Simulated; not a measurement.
# Molecular dynamics, with input and output: CH₄GeOS

The run: molecular dynamics of CH₄GeOS, SMILES C[O][Ge][SH]. Method and program: UKS r2SCAN-d3bj/def2-SVP.

The geometry comes from this level: PBE0-D4/def2-TZVP. Figures and captions count atoms from 1; the log counts them from 0 in places.

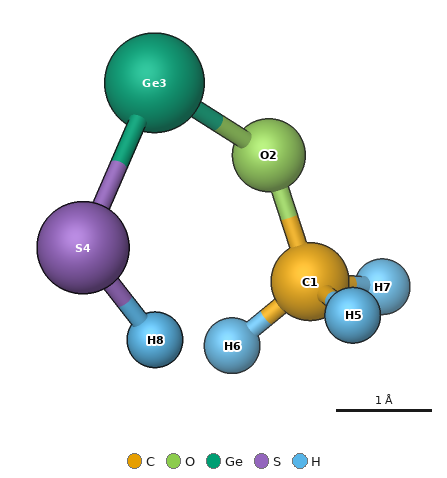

Fig. 1: The starting structure (ball-and-stick view, seen at a tilt; atoms are numbered from 1 in the order of the input). Sticks mark near contacts.

## The input
```yaml
crystal:
  periodic: [false, false, false]
  atoms:
    - {symbol: C, position_ang: [-0.220601, 0.983984, 0.061920]}
    - {symbol: O, position_ang: [-0.739067, 0.065547, 0.987148]}
    - {symbol: Ge, position_ang: [-0.528203, -1.695032, 1.136730]}
    - {symbol: S, position_ang: [0.847565, -2.197308, -0.594766]}
    - {symbol: H, position_ang: [0.874987, 1.011887, 0.087959]}
    - {symbol: H, position_ang: [-0.541110, 0.754431, -0.960992]}
    - {symbol: H, position_ang: [-0.592629, 1.978385, 0.320118]}
    - {symbol: H, position_ang: [0.991258, -0.959094, -1.093815]}
basis:
  gaussian: {orbitals: def2-SVP}
magnetization: {spin_polarized: true, initial_magnetization: 0}
hamiltonian: {xc: {name: r2SCAN}, dispersion: d3bj}
md: {timestep: 1 fs, n_steps: 30, ensemble: nvt_nose_hoover, temperature: 1000, initial_velocities: maxwell_boltzmann, seed: 601}
```

Launched with:
```bash
dft run in.yaml --threads 4 --pin off --events-out ev --progress --plain --max-ram 10444MiB
```

## What the program printed
```
Warning: the engine holds no damping parameters fitted to this dispersion correction and functional, so the run takes those fitted to r2scan beside the three-body term, which d3bj leaves out (hamiltonian.dispersion, under Limitations)
Functional definition: r2SCAN
  name "r2SCAN"
  cite "Furness, Kaplan, Ning, Perdew & Sun, J. Phys. Chem. Lett. 11, 8208 (2020) doi:10.1021/acs.jpclett.0c02405"
  cite "Furness, Kaplan, Ning, Perdew & Sun, J. Phys. Chem. Lett. 11, 9248 (2020) doi:10.1021/acs.jpclett.0c03077"
  parent r2scan
  parameter k0 = 0.174
  parameter k1 = 0.065
  parameter a1 = 4.9479
  exchange = r2scan_x(k0 = k0, k1 = k1, a1 = a1)
  correlation = r2scan_c
1089 factors; their error is unknown
mean field evaluation 1: about -70482.5182 eV, gradient 3.7e1 eV
mean field evaluation 2: about -70425.0020 eV, gradient 1.1e2 eV
mean field evaluation 4: about -70487.9205 eV, gradient 9.0e0 eV
mean field evaluation 8: about -70488.3955 eV, gradient 1.8e-1 eV
mean field evaluation 16: about -70488.3263 eV, gradient 6.2e-5 eV
mean field -70488.32631385 eV, -2590.3982133303 hartree, gradient 6.2e-5 eV, S^2 0.000000; 0 other end points of the search recorded, 0 dependent functions left out
the calculation of the forces begins
reference -70488.32632414 eV, -2590.3982137085 hartree; 33, 33 occupied and 65, 65 virtual orbitals, 1089 factors
md step     0: t =     0.00 fs  T =  1000.0 K  F+E_penalty+E_count = -70488.37827332 eV  E_kin = 0.775560 eV  conserved = -70487.60271333 eV  (34 SCF iters)
these checks for a lower state are left out or cut short: starts, cluster_reference, orbital_swaps, neighbouring_geometries, increment
1089 factors; their error is unknown
mean field -70488.26191177 eV, -2590.3958465977 hartree, gradient 1.4e-5 eV, S^2 0.000000; 0 other end points of the search recorded, 0 dependent functions left out
the calculation of the forces begins
reference -70488.26192212 eV, -2590.3958469780 hartree; 33, 33 occupied and 65, 65 virtual orbitals, 1089 factors
md step     1: t =     1.00 fs  T =   922.8 K  F+E_penalty+E_count = -70488.31375382 eV  E_kin = 0.715666 eV  conserved = -70487.59808954 eV  (34 SCF iters, 3 dispersion substeps)
[... from here on the SCF iterations and repeated set-up lines of each step are left out, up to the last step ...]
md step     2: t =     2.00 fs  T =   747.8 K  F+E_penalty+E_count = -70488.17043715 eV  E_kin = 0.579926 eV  conserved = -70487.59052499 eV  (35 SCF iters, 3 dispersion substeps)
md step     3: t =     3.00 fs  T =   607.5 K  F+E_penalty+E_count = -70488.05903360 eV  E_kin = 0.471188 eV  conserved = -70487.58789506 eV  (34 SCF iters, 3 dispersion substeps)
md step     4: t =     4.00 fs  T =   557.3 K  F+E_penalty+E_count = -70488.02220639 eV  E_kin = 0.432232 eV  conserved = -70487.59008909 eV  (36 SCF iters, 3 dispersion substeps)
md step     5: t =     5.00 fs  T =   562.4 K  F+E_penalty+E_count = -70488.02895284 eV  E_kin = 0.436179 eV  conserved = -70487.59298956 eV  (36 SCF iters, 3 dispersion substeps)
md step     6: t =     6.00 fs  T =   564.2 K  F+E_penalty+E_count = -70488.03218049 eV  E_kin = 0.437603 eV  conserved = -70487.59493393 eV  (37 SCF iters, 3 dispersion substeps)
md step     7: t =     7.00 fs  T =   526.5 K  F+E_penalty+E_count = -70488.00224660 eV  E_kin = 0.408368 eV  conserved = -70487.59440700 eV  (37 SCF iters, 3 dispersion substeps)
md step     8: t =     8.00 fs  T =   472.9 K  F+E_penalty+E_count = -70487.95515236 eV  E_kin = 0.366775 eV  conserved = -70487.58910097 eV  (37 SCF iters, 3 dispersion substeps)
md step     9: t =     9.00 fs  T =   499.6 K  F+E_penalty+E_count = -70487.97215651 eV  E_kin = 0.387484 eV  conserved = -70487.58562554 eV  (36 SCF iters, 3 dispersion substeps)
md step    10: t =    10.00 fs  T =   651.1 K  F+E_penalty+E_count = -70488.09670820 eV  E_kin = 0.504963 eV  conserved = -70487.59301503 eV  (34 SCF iters, 3 dispersion substeps)
md step    11: t =    11.00 fs  T =   804.8 K  F+E_penalty+E_count = -70488.22385811 eV  E_kin = 0.624183 eV  conserved = -70487.60138381 eV  (35 SCF iters, 3 dispersion substeps)
md step    12: t =    12.00 fs  T =   814.1 K  F+E_penalty+E_count = -70488.23017195 eV  E_kin = 0.631380 eV  conserved = -70487.60101530 eV  (35 SCF iters, 3 dispersion substeps)
md step    13: t =    13.00 fs  T =   676.1 K  F+E_penalty+E_count = -70488.11615770 eV  E_kin = 0.524318 eV  conserved = -70487.59456032 eV  (36 SCF iters, 3 dispersion substeps)
md step    14: t =    14.00 fs  T =   506.8 K  F+E_penalty+E_count = -70487.97818077 eV  E_kin = 0.393034 eV  conserved = -70487.58829132 eV  (36 SCF iters, 3 dispersion substeps)
md step    15: t =    15.00 fs  T =   423.3 K  F+E_penalty+E_count = -70487.91190212 eV  E_kin = 0.328279 eV  conserved = -70487.58713787 eV  (36 SCF iters, 3 dispersion substeps)
md step    16: t =    16.00 fs  T =   447.3 K  F+E_penalty+E_count = -70487.93481788 eV  E_kin = 0.346902 eV  conserved = -70487.59181573 eV  (37 SCF iters, 3 dispersion substeps)
md step    17: t =    17.00 fs  T =   494.0 K  F+E_penalty+E_count = -70487.97663550 eV  E_kin = 0.383112 eV  conserved = -70487.59788069 eV  (36 SCF iters, 3 dispersion substeps)
md step    18: t =    18.00 fs  T =   459.4 K  F+E_penalty+E_count = -70487.94976745 eV  E_kin = 0.356271 eV  conserved = -70487.59835572 eV  (36 SCF iters, 3 dispersion substeps)
md step    19: t =    19.00 fs  T =   351.6 K  F+E_penalty+E_count = -70487.85707706 eV  E_kin = 0.272706 eV  conserved = -70487.58969057 eV  (35 SCF iters, 3 dispersion substeps)
md step    20: t =    20.00 fs  T =   318.4 K  F+E_penalty+E_count = -70487.82593482 eV  E_kin = 0.246911 eV  conserved = -70487.58475886 eV  (37 SCF iters, 3 dispersion substeps)
md step    21: t =    21.00 fs  T =   430.5 K  F+E_penalty+E_count = -70487.92129538 eV  E_kin = 0.333890 eV  conserved = -70487.59364671 eV  (36 SCF iters, 3 dispersion substeps)
md step    22: t =    22.00 fs  T =   553.6 K  F+E_penalty+E_count = -70488.02209097 eV  E_kin = 0.429364 eV  conserved = -70487.59967723 eV  (37 SCF iters, 3 dispersion substeps)
md step    23: t =    23.00 fs  T =   571.4 K  F+E_penalty+E_count = -70488.03201406 eV  E_kin = 0.443181 eV  conserved = -70487.59663400 eV  (37 SCF iters, 3 dispersion substeps)
md step    24: t =    24.00 fs  T =   513.1 K  F+E_penalty+E_count = -70487.98213987 eV  E_kin = 0.397903 eV  conserved = -70487.59289583 eV  (36 SCF iters, 3 dispersion substeps)
md step    25: t =    25.00 fs  T =   445.1 K  F+E_penalty+E_count = -70487.92737381 eV  E_kin = 0.345185 eV  conserved = -70487.59164438 eV  (36 SCF iters, 3 dispersion substeps)
md step    26: t =    26.00 fs  T =   403.6 K  F+E_penalty+E_count = -70487.89318359 eV  E_kin = 0.313049 eV  conserved = -70487.59033353 eV  (36 SCF iters, 3 dispersion substeps)
md step    27: t =    27.00 fs  T =   412.9 K  F+E_penalty+E_count = -70487.89952149 eV  E_kin = 0.320242 eV  conserved = -70487.59023324 eV  (36 SCF iters, 3 dispersion substeps)
md step    28: t =    28.00 fs  T =   465.3 K  F+E_penalty+E_count = -70487.94334420 eV  E_kin = 0.360881 eV  conserved = -70487.59427185 eV  (36 SCF iters, 3 dispersion substeps)
md step    29: t =    29.00 fs  T =   495.6 K  F+E_penalty+E_count = -70487.96864787 eV  E_kin = 0.384356 eV  conserved = -70487.59707710 eV  (36 SCF iters, 3 dispersion substeps)
these checks for a lower state are left out or cut short: starts, cluster_reference, orbital_swaps, neighbouring_geometries, increment
1089 factors; their error is unknown
mean field -70487.89455963 eV, -2590.3823466553 hartree, gradient 1.4e-5 eV, S^2 0.000000; 0 other end points of the search recorded, 0 dependent functions left out
the calculation of the forces begins
reference -70487.89456999 eV, -2590.3823470361 hartree; 33, 33 occupied and 65, 65 virtual orbitals, 1089 factors
1089 factors; their error is unknown
mean field evaluation 256: about -70487.9645 eV, gradient 2.3e-1 eV
mean field -70487.89455963 eV, -2590.3823466553 hartree, gradient 1.4e-5 eV, S^2 0.000000; 1 other end points of the search recorded, 0 dependent functions left out
the calculation of the forces begins
reference -70487.89456999 eV, -2590.3823470361 hartree; 33, 33 occupied and 65, 65 virtual orbitals, 1089 factors
md step    30: t =    30.00 fs  T =   474.9 K  F+E_penalty+E_count = -70487.94585743 eV  E_kin = 0.368345 eV  conserved = -70487.59132459 eV  (35 SCF iters, 3 dispersion substeps)
```

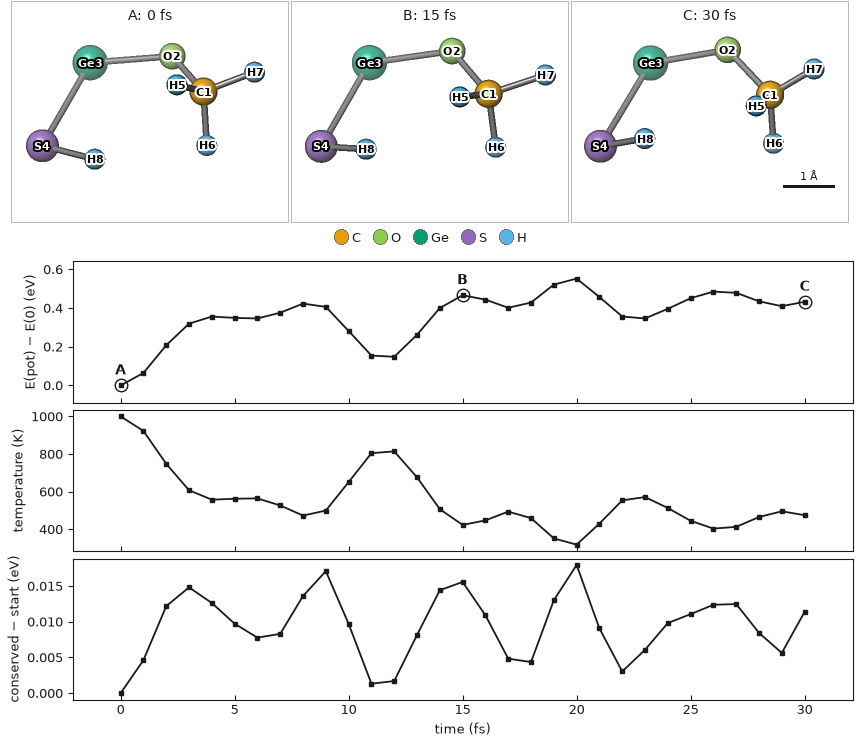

Fig. 2: Frames of the molecular dynamics (ball-and-stick, seen at a tilt) above the curves, on which the letters mark them. The trajectory kept here has 31 frames over 30 fs. The temperature starts at 1000 K, ranges from 318 to 1000 K and averages 454 K over the second half. The potential energy ends 0.432 eV above its first value. The conserved quantity stays within 0.018 eV. After an unweighted best fit of the last frame on the first, the root-mean-square displacement is 0.29 Å, and H8 has moved furthest (0.51 Å).

```
Total energy: -70487.94586779 eV, -2590.3842321956 hartree
Atom 0 at    -0.373849     1.049906    -0.015998 Å, force     2.612373    -1.992474     0.181944 eV/Å
Atom 1 at    -0.509423     0.112616     1.073067 Å, force     0.153433    -0.103235    -0.785350 eV/Å
Atom 2 at    -0.572634    -1.713582     1.134000 Å, force     0.563054     0.860248    -0.459866 eV/Å
Atom 3 at     0.897767    -2.212570    -0.603041 Å, force    -0.372519     0.007384     0.358714 eV/Å
Atom 4 at     0.689016     1.317680    -0.386468 Å, force    -0.650067    -1.231102     0.562364 eV/Å
Atom 5 at    -0.906222     0.705998    -0.888688 Å, force    -0.695211     0.151547    -0.547749 eV/Å
Atom 6 at    -0.592408     1.988670     0.363787 Å, force    -1.600784     2.235062     0.748549 eV/Å
Atom 7 at     1.327985    -0.937345    -0.710737 Å, force    -0.010278     0.072569    -0.058607 eV/Å
Dipole moment:    -0.087336     0.291427    -0.078711 e Å
```

## Trajectory as extended XYZ (Å, eV, eV/Å), 12 of the 31 frames kept, from step=0 to step=30
```
8
Properties=species:S:1:pos:R:3:forces:R:3 step=0 time_fs=0.0 energy=-70488.37827 temperature=1000.0
C    -0.2206    0.9840    0.0619   -0.1355  -0.1146   0.2106
O    -0.7391    0.0655    0.9871   -0.0258   0.0539   0.0219
Ge   -0.5282   -1.6950    1.1367   -0.1168  -0.2197   0.2114
S     0.8476   -2.1973   -0.5948    0.0625  -0.2165  -0.0308
H     0.8750    1.0119    0.0880    0.3350   0.0250  -0.0215
H    -0.5411    0.7544   -0.9610   -0.0740  -0.0493  -0.3246
H    -0.5926    1.9784    0.3201   -0.0849   0.3032   0.0401
H     0.9913   -0.9591   -1.0938    0.0395   0.2180  -0.1071
8
Properties=species:S:1:pos:R:3:forces:R:3 step=3 time_fs=3.0 energy=-70488.05903 temperature=607.5
C    -0.2523    0.9776    0.0547   -0.1682   2.8228  -0.7191
O    -0.7093    0.1019    0.9928   -0.3082  -1.2802   0.6225
Ge   -0.5338   -1.7039    1.1381   -0.0260   0.4994  -0.0092
S     0.8547   -2.1977   -0.5981   -0.2952  -1.6934   0.6366
H     0.8234    1.1228    0.0419    1.0843  -0.6198   0.0169
H    -0.5386    0.7281   -1.0203   -0.1369   0.4513   0.9781
H    -0.5085    2.0896    0.3790   -0.4063  -1.9159  -0.9074
H     1.0408   -1.0013   -1.0491    0.2564   1.7357  -0.6183
8
Properties=species:S:1:pos:R:3:forces:R:3 step=5 time_fs=5.0 energy=-70488.02895 temperature=562.4
C    -0.2743    0.9835    0.0476    1.7718   3.0265  -0.8046
O    -0.6903    0.1228    0.9983   -0.4867  -1.9392   0.9310
Ge   -0.5376   -1.7096    1.1391    0.0622   0.8827  -0.1541
S     0.8591   -2.2003   -0.5994   -0.1584  -0.2972   0.1799
H     0.8383    1.1704    0.0119   -0.0048  -0.9811  -0.0025
H    -0.5432    0.7294   -1.0206   -0.3290   0.4166   0.7666
H    -0.4691    2.0832    0.3797   -0.8901  -1.4571  -0.8509
H     1.0844   -0.9563   -1.0456    0.0349   0.3488  -0.0652
8
Properties=species:S:1:pos:R:3:forces:R:3 step=8 time_fs=8.0 energy=-70487.95515 temperature=472.9
C    -0.2953    1.0082    0.0324    3.5774  -0.1114  -0.3280
O    -0.6641    0.1451    1.0107   -0.5966  -2.3130   0.9268
Ge   -0.5432   -1.7171    1.1404    0.1880   1.3866  -0.3338
S     0.8655   -2.2042   -0.6012    0.1206   1.4019  -0.3076
H     0.8537    1.1721   -0.0336   -0.7777  -0.8656  -0.0374
H    -0.5770    0.7569   -0.9802   -0.7049  -0.0541  -0.6799
H    -0.4788    1.9986    0.3294   -1.4683   1.9107   0.2395
H     1.1486   -0.8802   -1.0394   -0.3385  -1.3551   0.5204
8
Properties=species:S:1:pos:R:3:forces:R:3 step=11 time_fs=11.0 energy=-70488.22386 temperature=804.8
C    -0.2926    1.0345    0.0148    1.2120  -0.0601   0.0897
O    -0.6409    0.1551    1.0279   -0.5006  -1.9505   0.3579
Ge   -0.5486   -1.7231    1.1412    0.2631   1.7072  -0.4119
S     0.8720   -2.2048   -0.6037    0.0055   0.8436  -0.0590
H     0.8120    1.1042   -0.0822    0.0663  -0.0112  -0.0885
H    -0.6670    0.7825   -0.9837   -0.3716  -0.1693  -0.2286
H    -0.6044    2.0397    0.2887   -0.4030   0.4614   0.0499
H     1.1866   -0.9065   -0.9937   -0.2717  -0.8212   0.2905
8
Properties=species:S:1:pos:R:3:forces:R:3 step=14 time_fs=14.0 energy=-70487.97818 temperature=506.8
C    -0.2825    1.0601   -0.0025   -2.8848   0.5892   0.1096
O    -0.6204    0.1548    1.0469   -0.2520  -1.1757  -0.3913
Ge   -0.5537   -1.7270    1.1416    0.3215   1.8075  -0.4427
S     0.8785   -2.2036   -0.6062   -0.6236  -1.5433   0.6336
H     0.7807    1.0337   -0.1397    1.1000   0.6637  -0.2214
H    -0.7843    0.7956   -1.0020    0.5861   0.0096   1.0051
H    -0.7602    2.1227    0.2539    1.4282  -1.9039  -0.3013
H     1.2053   -0.9891   -0.9265    0.3246   1.5528  -0.3916
8
Properties=species:S:1:pos:R:3:forces:R:3 step=16 time_fs=16.0 energy=-70487.93482 temperature=447.3
C    -0.2853    1.0793   -0.0136   -2.1573  -0.5449   0.2259
O    -0.6076    0.1507    1.0588   -0.1235  -0.7055  -0.7376
Ge   -0.5569   -1.7284    1.1416    0.3671   1.8249  -0.4674
S     0.8821   -2.2046   -0.6071   -0.6606  -1.5427   0.6153
H     0.8052    1.0152   -0.1875   -0.1539   0.8785  -0.0546
H    -0.8405    0.8036   -0.9735    0.7669  -0.1362   0.7289
H    -0.8061    2.0988    0.2177    1.6141  -1.3139   0.0527
H     1.2287   -0.9876   -0.8955    0.3472   1.5397  -0.3630
8
Properties=species:S:1:pos:R:3:forces:R:3 step=19 time_fs=19.0 energy=-70487.85708 temperature=351.6
C    -0.2996    1.1022   -0.0286    1.2540  -4.1916   0.7065
O    -0.5889    0.1417    1.0731    0.0159  -0.1686  -1.0121
Ge   -0.5613   -1.7287    1.1410    0.4405   1.7904  -0.5024
S     0.8861   -2.2087   -0.6073    0.0052   0.8458   0.1069
H     0.8186    1.0501   -0.2601   -1.2887   0.7912   0.2480
H    -0.8764    0.8004   -0.8938    0.0494  -0.6698  -0.9018
H    -0.7749    2.0026    0.1776   -0.1481   2.4756   1.1965
H     1.2815   -0.9014   -0.8690   -0.3281  -0.8731   0.1586
8
Properties=species:S:1:pos:R:3:forces:R:3 step=22 time_fs=22.0 energy=-70488.02209 temperature=553.6
C    -0.3089    1.0989   -0.0382   -1.1598  -2.0536   1.5528
O    -0.5699    0.1317    1.0819    0.2878   0.2096  -1.1905
Ge   -0.5652   -1.7268    1.1399    0.4979   1.5981  -0.5037
S     0.8901   -2.2109   -0.6070    0.1397   1.3770   0.0699
H     0.7415    1.1491   -0.3148    0.4755   0.1454   0.0725
H    -0.9031    0.7474   -0.8773   -0.0115  -0.1491  -0.6666
H    -0.7354    2.0686    0.2255    0.2509   0.2593   0.4488
H     1.3101   -0.8756   -0.8323   -0.4805  -1.3867   0.2167
8
Properties=species:S:1:pos:R:3:forces:R:3 step=25 time_fs=25.0 energy=-70487.92737 temperature=445.1
C    -0.3253    1.0798   -0.0373   -2.2896   0.3120   1.4107
O    -0.5493    0.1228    1.0844    0.5005   0.4626  -1.3365
Ge   -0.5685   -1.7231    1.1382    0.5342   1.2785  -0.4837
S     0.8943   -2.2099   -0.6065   -0.4935  -0.4746   0.3993
H     0.6951    1.2622   -0.3622    0.8257  -0.5204   0.1506
H    -0.9269    0.6838   -0.9118    0.4962   0.7637   0.5944
H    -0.6827    2.1659    0.3126    0.3094  -2.3418  -0.6474
H     1.3023   -0.9534   -0.7792    0.1170   0.5200  -0.0874
8
Properties=species:S:1:pos:R:3:forces:R:3 step=27 time_fs=27.0 energy=-70487.89952 temperature=412.9
C    -0.3452    1.0674   -0.0308   -0.1051   0.5146   0.9133
O    -0.5341    0.1181    1.0820    0.4500   0.4092  -1.2487
Ge   -0.5704   -1.7197    1.1367    0.5510   1.0825  -0.4740
S     0.8965   -2.2096   -0.6056   -0.9573  -1.7950   0.5612
H     0.7048    1.3163   -0.3876   -0.3942  -1.0909   0.5499
H    -0.9222    0.6726   -0.9139    0.2473   0.7832   0.5447
H    -0.6319    2.1316    0.3456   -0.3563  -1.7738  -0.6047
H     1.2987   -0.9932   -0.7458    0.5646   1.8702  -0.2416
8
Properties=species:S:1:pos:R:3:forces:R:3 step=30 time_fs=30.0 energy=-70487.94586 temperature=474.9
C    -0.3738    1.0499   -0.0160    2.6124  -1.9925   0.1819
O    -0.5094    0.1126    1.0731    0.1534  -0.1032  -0.7853
Ge   -0.5726   -1.7136    1.1340    0.5631   0.8602  -0.4599
S     0.8978   -2.2126   -0.6030   -0.3725   0.0074   0.3587
H     0.6890    1.3177   -0.3865   -0.6501  -1.2311   0.5624
H    -0.9062    0.7060   -0.8887   -0.6952   0.1515  -0.5477
H    -0.5924    1.9887    0.3638   -1.6008   2.2351   0.7485
H     1.3280   -0.9373   -0.7107   -0.0103   0.0726  -0.0586
```

## Summary

- outcome: finished
- mean temperature over the second half: 454 K
- trajectory: 30 steps, 30 fs
- ensemble: nvt_nose_hoover
- temperature in the input: 1000 K
- time step: 1 fs
- potential energy (last step): −70487.9459 eV
- mean-field energy (last step): −70487.8946 eV
- dispersion energy (last step): −0.0513 eV
- SCF solution under orbital rotations (last step): stable
- largest force (length of the vector) (last step): 3.291 eV/Å
- dipole moment (last step): 1.51 D
- hardware: 4 threads of Arm Neoverse V1, 23 GiB of memory available, shared host
- wall time: 1.9 min (CPU time 7.3 min)
- peak memory: 0.4 GiB

## Notes

The program warns: the dispersion correction has no parameters fitted for this combination and takes those fitted for r2SCAN with other terms. So short a trajectory is not equilibrated. The temperature stays far from the 1000 K of the thermostat over the second half: the run isn't equilibrated.
